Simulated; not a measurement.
# How the atoms of GaN vibrate

GaN (space group P6₃mc, No. 186). The arrows show how the atoms move in one of the vibrations at the zone centre; half a period later all arrows turn round. Modes computed with PBE by linear response, at the computed lattice constants.

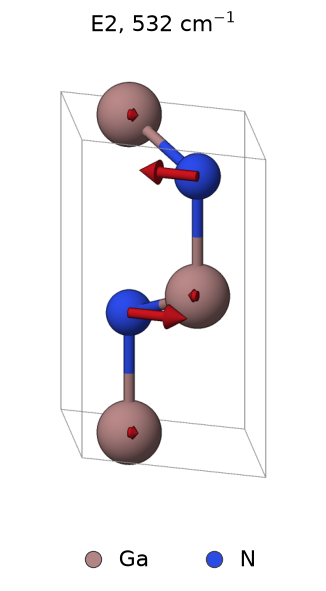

The E2 mode at 532 cm⁻¹ is twofold, so the motion can also point elsewhere; in it N has 88 % of the kinetic energy. It absorbs no infrared light.

Measured cost: 5.1 min on 4 threads of Intel Xeon at 2.50GHz (Skylake/Cascade Lake), shared host (DFPT phonons, PBE, GaN, 4 atoms, k-mesh 9×9×6, cutoff 1142.9 eV).
